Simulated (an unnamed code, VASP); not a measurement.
# Cross-check of CdGeAs2 between VASP and the unnamed code, part 2 of 3

Aim: how closely do two programs agree when they are given the same cell, functional and k mesh?  Valence electrons are named where the data sets of a main pair hold unlike numbers.

VASP 6.6.1 and the unnamed code.

So far. Step 2 (VASP: band structure, LDA): The run ends at a pressure of -1.27 GPa, with forces up to 0.23 eV/Å.

### Step 4. Side by side

Known differences besides the potentials themselves: the two LDA forms differ slightly; the data sets hold 128 valence electrons in the unnamed code (on its default PAW (the set named soft_2) files) and 72 in VASP; the cutoff is 420 eV in the unnamed code and 360 eV in VASP; VASP's log shows a relativistic correction to its local exchange, the unnamed code's none. Total energies have different zeros and are not compared.

Compared:

| quantity | unnamed code | VASP | difference |
| --- | --- | --- | --- |
| pressure (GPa) | -1.35 | -1.27 | -0.08 |
| gap over the path points (eV) | 0.097 | 0.097 | -0.001 |

Forces (eV/Å; atoms numbered as in POSCAR):

| atom | unnamed code x, y, z | VASP x, y, z |
| --- | --- | --- |
| Cd1 | 0.000, 0.000, 0.000 | 0.000, 0.000, 0.000 |
| Cd2 | 0.000, 0.000, 0.000 | 0.000, 0.000, 0.000 |
| As3 | 0.000, 0.242, 0.000 | 0.000, 0.232, 0.000 |
| As4 | -0.242, 0.000, 0.000 | -0.232, 0.000, 0.000 |
| As5 | 0.000, -0.242, 0.000 | 0.000, -0.232, 0.000 |
| As6 | 0.242, 0.000, 0.000 | 0.232, 0.000, 0.000 |
| Ge7 | 0.000, 0.000, 0.000 | 0.000, 0.000, 0.000 |
| Ge8 | 0.000, 0.000, 0.000 | 0.000, 0.000, 0.000 |

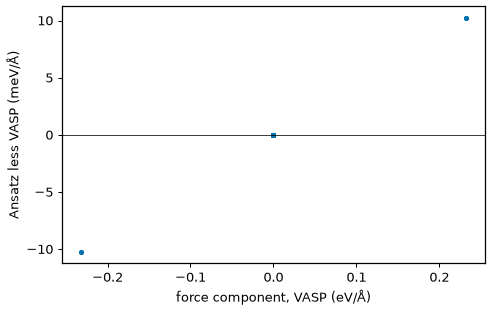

Difference of the force components against their size.

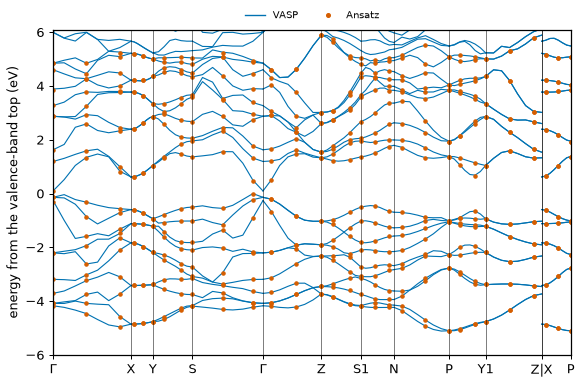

Bands from VASP (lines) and levels from the unnamed code (dots). Dots without a line are higher empty bands that the VASP plot leaves out.

Levels at points of the path, from each program's valence-band top (eV; 4 filled, then empty):

| k (reciprocal lattice) | unnamed code | VASP |
| --- | --- | --- |
| 0.000 0.000 0.000 | -2.20 -0.30 -0.14 -0.14 0.10 1.20 1.63 | -2.20 -0.26 -0.14 -0.14 0.10 1.19 1.63 |
| 0.000 0.000 0.214 | -1.93 -1.59 -0.85 -0.32 1.33 1.59 2.59 | -1.94 -1.59 -0.86 -0.32 1.35 1.59 2.59 |
| 0.000 0.000 0.429 | -1.48 -1.32 -0.71 -0.56 0.82 0.99 2.33 | -1.49 -1.32 -0.71 -0.56 0.83 1.00 2.33 |
| -0.020 0.020 0.500 | -1.12 -1.12 -0.61 -0.61 0.61 0.61 2.40 | -1.12 -1.12 -0.60 -0.60 0.63 0.63 2.41 |
| -0.080 0.080 0.500 | -1.15 -1.15 -0.74 -0.74 0.76 0.76 2.63 | -1.15 -1.15 -0.74 -0.74 0.77 0.77 2.64 |
| -0.140 0.140 0.500 | -1.22 -1.22 -0.94 -0.94 1.03 1.03 2.86 | -1.22 -1.22 -0.93 -0.93 1.05 1.05 2.87 |
| -0.192 0.192 0.449 | -1.62 -1.42 -1.08 -0.78 1.33 1.38 2.57 | -1.62 -1.42 -1.08 -0.78 1.34 1.39 2.57 |
| -0.269 0.269 0.372 | -2.04 -1.80 -1.02 -0.56 1.47 1.83 2.10 | -2.05 -1.81 -1.02 -0.56 1.47 1.84 2.10 |
| -0.320 0.320 0.320 | -2.10 -1.82 -1.02 -0.50 1.36 1.94 2.05 | -2.10 -1.82 -1.02 -0.50 1.36 1.96 2.06 |
| -0.183 0.183 0.183 | -2.02 -1.35 -1.16 -0.55 1.55 2.31 2.45 | -2.03 -1.35 -1.16 -0.55 1.56 2.32 2.46 |

The forces differ by 4.2 meV/Å r.m.s., which is 4.4 % of the r.m.s. force of 0.095 eV/Å (both taken over all components). Among the levels compared at these points, filled levels agree within 40 meV and empty ones within 21 meV. The unnamed code's pressure holds a Pulay correction of 0.03 GPa; VASP's holds none.

### Step 5. The unnamed code: band structure, PBE

The same path points are solved in both programs, so levels can be compared one by one.

The cell is taken from a series of VASP runs on this material, whose earlier steps may have relaxed, scaled or displaced it; both programs get it as it stands.

Contents of input.yaml:

```yaml
crystal:
  lattice:
    - [-2.97155, 2.97155, 5.6073]
    - [2.97155, -2.97155, 5.6073]
    - [2.97155, 2.97155, -5.6073]
  atoms:
    - { symbol: Cd, position: [0.5, 0.5, 0.0] }
    - { symbol: Cd, position: [0.25, 0.75, 0.5] }
    - { symbol: As, position: [0.09621757, 0.125, 0.47121757] }
    - { symbol: As, position: [0.375, 0.90378243, 0.02878243] }
    - { symbol: As, position: [0.65378243, 0.625, 0.52878243] }
    - { symbol: As, position: [0.875, 0.34621757, 0.97121757] }
    - { symbol: Ge, position: [0.75, 0.25, 0.5] }
    - { symbol: Ge, position: [0.0, 0.0, 0.0] }
hamiltonian:
  xc: pbe
  pseudopotentials: { kind: paw }
kpoints:
  mp_grid: { grid: [6, 6, 6] }
  band_path:
    path:
      - [0.0, 0.0, 0.0]
      - [0.0, 0.0, 0.21429]
      - [0.0, 0.0, 0.42857]
      - [-0.02006, 0.02006, 0.5]
      - [-0.08024, 0.08024, 0.5]
      - [-0.14042, 0.14042, 0.5]
      - [-0.19179, 0.19179, 0.44863]
      - [-0.26884, 0.26884, 0.37158]
      - [-0.32021, 0.32021, 0.32021]
      - [-0.18298, 0.18298, 0.18298]
      - [-0.04574, 0.04574, 0.04574]
      - [0.07143, 0.07143, -0.07143]
      - [0.28571, 0.28571, -0.28571]
      - [0.5, 0.5, -0.5]
      - [0.44863, 0.55137, -0.44863]
      - [0.37158, 0.62842, -0.37158]
      - [0.32021, 0.67979, -0.32021]
      - [0.18298, 0.60274, -0.18298]
      - [0.04574, 0.52568, -0.04574]
      - [0.03571, 0.46429, 0.03571]
      - [0.14286, 0.35714, 0.14286]
      - [0.25, 0.25, 0.25]
      - [0.32143, 0.32143, 0.13845]
      - [0.42857, 0.42857, -0.02887]
      - [0.5, 0.5, -0.14042]
      - [0.5, 0.5, -0.29453]
      - [0.5, 0.5, -0.44863]
      - [0.03571, 0.03571, 0.46429]
      - [0.14286, 0.14286, 0.35714]
      - [0.25, 0.25, 0.25]
    npoints: 1
scf:
  occupations: { method: gaussian, width: 0.03 }
  n_extra_bands: 10
output:
  forces: true
  stress: true
  eigenvalues: true
  write_density: true
  write_potential: true
  elf: true
  volumetric_format: npy
```

Command:

```console
$ dft run input.yaml --threads 4 --pin off --max-ram 9216MiB --backend cpu --events-out ev --progress --plain --runs-dir out
```

Numbers of over 12 decimals in the logs are rounded to 6 here.

Log:

```text
[...]
Crystal: 8 atoms, lattice volume = 198.052 Å³
Basis set: ecut = 420 eV, 3831 PW (Γ), exchange–correlation on 96×96×96 points (8 copies of the dense FFT grid, shifted against one another)
Bands: 74, of which v1, the nominal top of the filled ones, is band 64 counted from 1 (63 counted from 0)
Symmetry: 8 space group operations
[...]
k-points: 30 of 216 (time reversal used)
[...]
k-point 0: bands = [... 60 lower, 6.6289, 8.6685, 8.6685, 8.7197, 8.9033, 10.1173, 10.5424, 11.7491, ... 6 higher]
  k-point 1: bands = [... 60 lower, 6.7384, 7.1420, 8.2764, 8.5574, 10.0672, 10.4204, 11.5936, 11.6366, ... 6 higher]
  k-point 2: bands = [... 60 lower, 7.1982, 7.2248, 7.8253, 8.3154, 10.3289, 10.4116, 11.1791, 11.6598, ... 6 higher]
  k-point 29: bands = [... 60 lower, 6.9198, 6.9198, 7.7950, 7.7950, 10.2304, 10.2304, 10.4575, 10.4575, ... 6 higher]
[key lines of the parts left out:]
SCF converged after 7 iterations
Free energy (F): -44524.063976 eV
Fermi energy:    8.811857 eV
P = ⅓ Tr σ = 3.6017 GPa (36.017 kbar)
```

Run time: 9.4 s. Hardware: 4 threads of INTEL XEON PLATINUM 8581C at 2.10GHz (Emerald Rapids), shared host; peak memory 1 GiB; 36 s of CPU time.

### Step 6. VASP: band structure, PBE

The same cell, functional, mesh and smearing now go to VASP, with its own data sets.

Contents of INCAR:

```
SYSTEM = CdGeAs2
PREC = Accurate
ENCUT = 360
EDIFF = 1E-06
NELM = 100
ISMEAR = 0
SIGMA = 0.03
LREAL = .FALSE.
ALGO = Normal
GGA = PE
NBANDS = 56
LORBIT = 11
LWAVE = .FALSE.
LCHARG = .FALSE.
KPAR = 4
```

Contents of POSCAR:

```
CdGeAs2
1.0
   -2.9715500000      2.9715500000      5.6073000000
    2.9715500000     -2.9715500000      5.6073000000
    2.9715500000      2.9715500000     -5.6073000000
Cd As Ge
2 4 2
Direct
    0.5000000000      0.5000000000      0.0000000000
    0.2500000000      0.7500000000      0.5000000000
    0.0962175700      0.1250000000      0.4712175700
    0.3750000000      0.9037824300      0.0287824300
    0.6537824300      0.6250000000      0.5287824300
    0.8750000000      0.3462175700      0.9712175700
    0.7500000000      0.2500000000      0.5000000000
    0.0000000000      0.0000000000      0.0000000000
```

Contents of KPOINTS:

```
Automatic mesh
0
Gamma
6 6 6
0 0 0
```

Contents of KPOINTS_OPT:

```
Line mode
8
Line-mode
Reciprocal
  0.00000000   0.00000000   0.00000000 GAMMA
  0.00000000   0.00000000   0.50000000 X

  0.00000000   0.00000000   0.50000000 X
 -0.14041985   0.14041985   0.50000000 Y

 -0.14041985   0.14041985   0.50000000 Y
 -0.32020992   0.32020992   0.32020992 S

 -0.32020992   0.32020992   0.32020992 S
  0.00000000   0.00000000   0.00000000 GAMMA

  0.00000000   0.00000000   0.00000000 GAMMA
  0.50000000   0.50000000  -0.50000000 Z

  0.50000000   0.50000000  -0.50000000 Z
  0.32020992   0.67979008  -0.32020992 S1

  0.32020992   0.67979008  -0.32020992 S1
  0.00000000   0.50000000   0.00000000 N

  0.00000000   0.50000000   0.00000000 N
  0.25000000   0.25000000   0.25000000 P

  0.25000000   0.25000000   0.25000000 P
  0.50000000   0.50000000  -0.14041985 Y1

  0.50000000   0.50000000  -0.14041985 Y1
  0.50000000   0.50000000  -0.50000000 Z

  0.00000000   0.00000000   0.50000000 X
  0.25000000   0.25000000   0.25000000 P
```

PAW data sets: Cd, As and Ge_d (PBE family, release 64).

Command:

```console
$ mpirun -np 4 vasp_std
```

Log:

```text
[banner, memory and clock lines left out]
running    4 mpi-ranks, on    1 nodes
[...]
LDA part: xc-table for (Slater+PW92), standard interpolation
 POSCAR, INCAR and KPOINTS ok, starting setup
[...]
entering main loop
       N       E                     dE             d eps       ncg     rms          rms(c)
DAV:   1     0.594750103322E+03    0.59475E+03   -0.25835E+04  4472   0.173E+03
DAV:   2     0.617716733001E+02   -0.53298E+03   -0.49918E+03  3408   0.618E+02
DAV:   3    -0.257510377114E+02   -0.87523E+02   -0.86237E+02  3832   0.134E+02
DAV:   4    -0.306203072038E+02   -0.48693E+01   -0.48597E+01  3960   0.371E+01
[...]
DAV:  12    -0.298059064716E+02   -0.74724E-06   -0.40405E-05  3672   0.445E-02    0.161E-02
DAV:  13    -0.298059100300E+02   -0.35584E-05   -0.84905E-06  3568   0.172E-02    0.481E-03
DAV:  14    -0.298059092307E+02    0.79934E-06   -0.22756E-06  3240   0.111E-02
   1 F= -.29805909E+02 E0= -.29805909E+02  d E =-.142365E-07
 Start KPOINTS_OPT (optional k-point list driver)
k-point batch [1-30\88]
       N       E                     dE             ncg
DAV:   1     0.566000130532E+03   -0.32608E+05     4424
DAV:   2    -0.154820018340E+05   -0.16048E+05     3392
DAV:   3    -0.181143992920E+05   -0.26324E+04     3776
DAV:   4    -0.182606201329E+05   -0.14622E+03     3944
[...]
DAV:   8    -0.182633322954E+05   -0.13945E-03     4096
DAV:   9    -0.182633323011E+05   -0.57301E-05     2840
DAV:  10    -0.182633323015E+05   -0.35799E-06     2376
[...]
k-point batch [61-88\88]
       N       E                     dE             ncg
DAV:   1     0.294250429320E+04   -0.38593E+05     4192
DAV:   2    -0.118523577375E+05   -0.14795E+05     3144
DAV:   3    -0.142713176021E+05   -0.24190E+04     3504
DAV:   4    -0.144039282805E+05   -0.13261E+03     3688
[...]
DAV:   8    -0.144063959791E+05   -0.12788E-03     3800
DAV:   9    -0.144063959842E+05   -0.51300E-05     2688
DAV:  10    -0.144063959845E+05   -0.31852E-06     2232
```

OUTCAR, selected parts (step 6):

```text
  Total        4.4549726      4.4549726      4.3770272      0.0000000      0.0000000      0.0000000
  in kB       36.0392507     36.0392507     35.4086983      0.0000000      0.0000000      0.0000000
  external PRESSURE =      35.8290666 kB  Pullay stress =       0.0000000 kB

 POSITION                                       TOTAL-FORCE (eV/Angst)
 -----------------------------------------------------------------------------------
      0.00000      0.00000      5.60730         0.000000     -0.000000      0.000000
      2.97155      0.00000      2.80365         0.000000     -0.000000     -0.000000
      1.48578      1.31472     -1.40183         0.000000      0.148681      0.000000
      1.65683     -1.48578      7.00913        -0.148681     -0.000000      0.000000
      1.48578      1.65683      4.20548         0.000000     -0.148681      0.000000
      1.31472      4.45733      1.40182         0.148681     -0.000000      0.000000
      0.00000      2.97155      2.80365         0.000000     -0.000000     -0.000000
      0.00000      0.00000      0.00000         0.000000     -0.000000      0.000000
 -----------------------------------------------------------------------------------
    total drift:                               -0.000003     -0.000003      0.000004

  FREE ENERGIE OF THE ION-ELECTRON SYSTEM (eV)
  ---------------------------------------------------
  free  energy   TOTEN  =       -29.8059092307 eV

  energy  without entropy=      -29.8059092165  energy(sigma->0) =      -29.80590922

[... 2 parts as in an earlier step ...]

[... 1 further part left out ...]
[key lines of the parts left out:]
E-fermi :   3.1425
```

The run ends at a pressure of 3.58 GPa, with forces up to 0.15 eV/Å.

### Step 7. Comparison

What differs besides the data sets and the points named for the pairs above, as far as they apply: the data sets hold 128 valence electrons in the unnamed code (on its default PAW (the set named soft_2) files) and 72 in VASP; VASP leaves aspherical gradient terms in its spheres out (LASPH is not set), the unnamed code keeps them. Total energies have different zeros and are not compared.

Both answers:

| quantity | unnamed code | VASP | difference |
| --- | --- | --- | --- |
| pressure (GPa) | 3.60 | 3.58 | +0.02 |
| gap over the path points (eV) | 0.094 | 0.095 | 0.000 |

Forces (eV/Å; atoms numbered as in POSCAR):

| atom | unnamed code x, y, z | VASP x, y, z |
| --- | --- | --- |
| Cd1 | 0.000, 0.000, 0.000 | 0.000, 0.000, 0.000 |
| Cd2 | 0.000, 0.000, 0.000 | 0.000, 0.000, 0.000 |
| As3 | 0.000, 0.161, 0.000 | 0.000, 0.149, 0.000 |
| As4 | -0.161, 0.000, 0.000 | -0.149, 0.000, 0.000 |
| As5 | 0.000, -0.161, 0.000 | 0.000, -0.149, 0.000 |
| As6 | 0.161, 0.000, 0.000 | 0.149, 0.000, 0.000 |
| Ge7 | 0.000, 0.000, 0.000 | 0.000, 0.000, 0.000 |
| Ge8 | 0.000, 0.000, 0.000 | 0.000, 0.000, 0.000 |

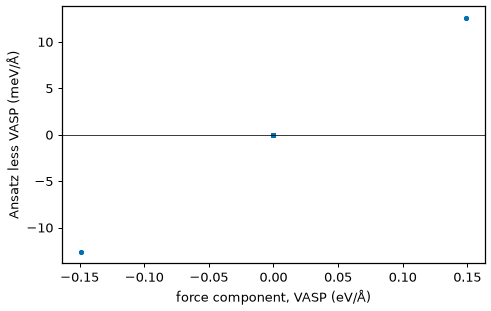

Difference of the force components against their size.

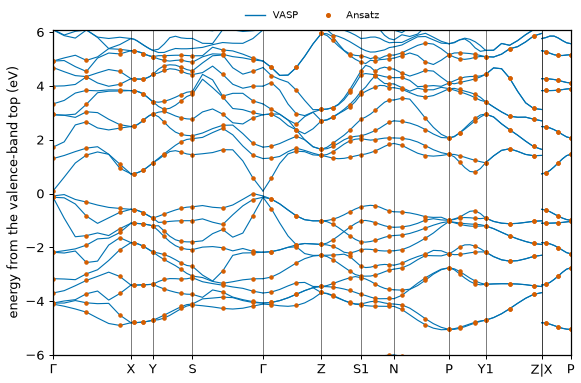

Bands from VASP (lines) and levels from the unnamed code (dots). Dots without a line are higher empty bands that the VASP plot leaves out.

Levels at points of the path, from each program's valence-band top (eV; 4 filled, then empty):

| k (reciprocal lattice) | unnamed code | VASP |
| --- | --- | --- |
| 0.000 0.000 0.000 | -2.18 -0.14 -0.14 -0.09 0.09 1.31 1.73 | -2.18 -0.14 -0.14 -0.09 0.10 1.30 1.73 |
| 0.000 0.000 0.214 | -1.91 -1.56 -0.84 -0.32 1.43 1.70 2.67 | -1.92 -1.56 -0.84 -0.32 1.43 1.69 2.66 |
| 0.000 0.000 0.429 | -1.45 -1.30 -0.70 -0.56 0.94 1.09 2.44 | -1.45 -1.30 -0.70 -0.55 0.94 1.09 2.43 |
| -0.020 0.020 0.500 | -1.11 -1.11 -0.60 -0.60 0.74 0.74 2.51 | -1.11 -1.11 -0.60 -0.60 0.74 0.74 2.51 |
| -0.080 0.080 0.500 | -1.13 -1.13 -0.72 -0.72 0.88 0.88 2.73 | -1.13 -1.13 -0.72 -0.72 0.88 0.88 2.73 |
| -0.140 0.140 0.500 | -1.20 -1.20 -0.91 -0.91 1.14 1.14 2.96 | -1.20 -1.20 -0.91 -0.91 1.14 1.14 2.95 |
| -0.192 0.192 0.449 | -1.59 -1.39 -1.06 -0.76 1.43 1.48 2.66 | -1.60 -1.39 -1.06 -0.76 1.43 1.48 2.66 |
| -0.269 0.269 0.372 | -2.02 -1.78 -1.01 -0.55 1.54 1.93 2.20 | -2.03 -1.78 -1.01 -0.55 1.54 1.93 2.20 |
| -0.320 0.320 0.320 | -2.08 -1.79 -1.01 -0.49 1.45 2.04 2.15 | -2.08 -1.80 -1.01 -0.49 1.44 2.04 2.15 |
| -0.183 0.183 0.183 | -2.01 -1.34 -1.15 -0.54 1.64 2.42 2.54 | -2.02 -1.34 -1.15 -0.54 1.63 2.42 2.54 |

The forces differ by 5.1 meV/Å r.m.s., which is 8.5 % of the r.m.s. force of 0.061 eV/Å (both taken over all components). Among the levels compared at these points, filled levels agree within 4 meV and empty ones within 9 meV. The unnamed code's pressure holds a Pulay correction of 0.03 GPa; VASP's holds none.

### Step 8. The unnamed code: band structure, LDA, spin-orbit coupling

Levels along a path test the potential and the projectors away from the mesh points.

The cell is taken from a series of VASP runs on this material, whose earlier steps may have relaxed, scaled or displaced it; both programs get it as it stands.

Edit input.yaml of step 5 so:

```diff
@@ -15,6 +15,9 @@
 hamiltonian:
-  xc: pbe
-  pseudopotentials: { kind: paw }
+  xc: lda
+  pseudopotentials: { kind: paw_fr }
+magnetization:
+  noncollinear: true
+  spin_orbit: true
 kpoints:
-  mp_grid: { grid: [6, 6, 6] }
+  mp_grid: { grid: [4, 4, 4] }
   band_path:
@@ -54,3 +57,3 @@
   occupations: { method: gaussian, width: 0.03 }
-  n_extra_bands: 10
+  n_extra_bands: 20
 output:
```

Command:

```console
$ dft run input.yaml --threads 4 --pin off --max-ram 9216MiB --backend cpu --events-out ev --progress --plain --runs-dir out
```

Log:

```text
[...]
non-collinear run that drives no moment, with spin-orbit: no starting moment large enough to seed its density (crystal.atoms[].spin), no starting occupations that ask for one, no magnetisation constraint and no magnetic field, so the semilocal B_xc is pinned to zero
Crystal: 8 atoms, lattice volume = 198.052 Å³
Basis set: ecut = 420 eV, 3831 PW (Γ)
[...]
k-point 0: bands = [... 124 lower, 8.1933, 8.1933, 8.4590, 8.4590, 8.6411, 8.6411, 9.6889, 9.6889, ... 16 higher]
  k-point 1: bands = [... 124 lower, 7.4009, 7.4400, 8.1085, 8.1162, 9.8797, 9.9274, 10.1191, 10.1339, ... 16 higher]
  k-point 2: bands = [... 124 lower, 7.8851, 7.8851, 7.9151, 7.9151, 9.0810, 9.0810, 9.0985, 9.0985, ... 16 higher]
  k-point 12: bands = [... 124 lower, 7.4583, 7.4583, 7.4583, 7.4583, 9.8174, 9.8174, 9.8174, 9.8174, ... 16 higher]
[key lines of the parts left out:]
SCF converged after 9 iterations
Magnetization: |M| = 0.0000 μB,  M = (+0.0000, +0.0000, +0.0000) μB
Free energy (F): -43768.139272 eV
Fermi energy:    8.550063 eV
P = ⅓ Tr σ = -1.3355 GPa (-13.355 kbar)
```

It took 46 s on 4 threads; peak memory 2.6 GiB; 3 min of CPU time.

[end of part 2 of 3]

[Lines on the potential files, build, host, timing and source positions are cut from VASP's logs without a mark.]

[Logs are printed without paths, hosts, clocks, repeated set-up lines and the standing remarks that a program may print on its own settings, such as how far it seeks lower states.]

[Hosts, paths, dates, database ids (printed as entryN), source tags and the programs' standing remarks are cut or masked in the printed files.]
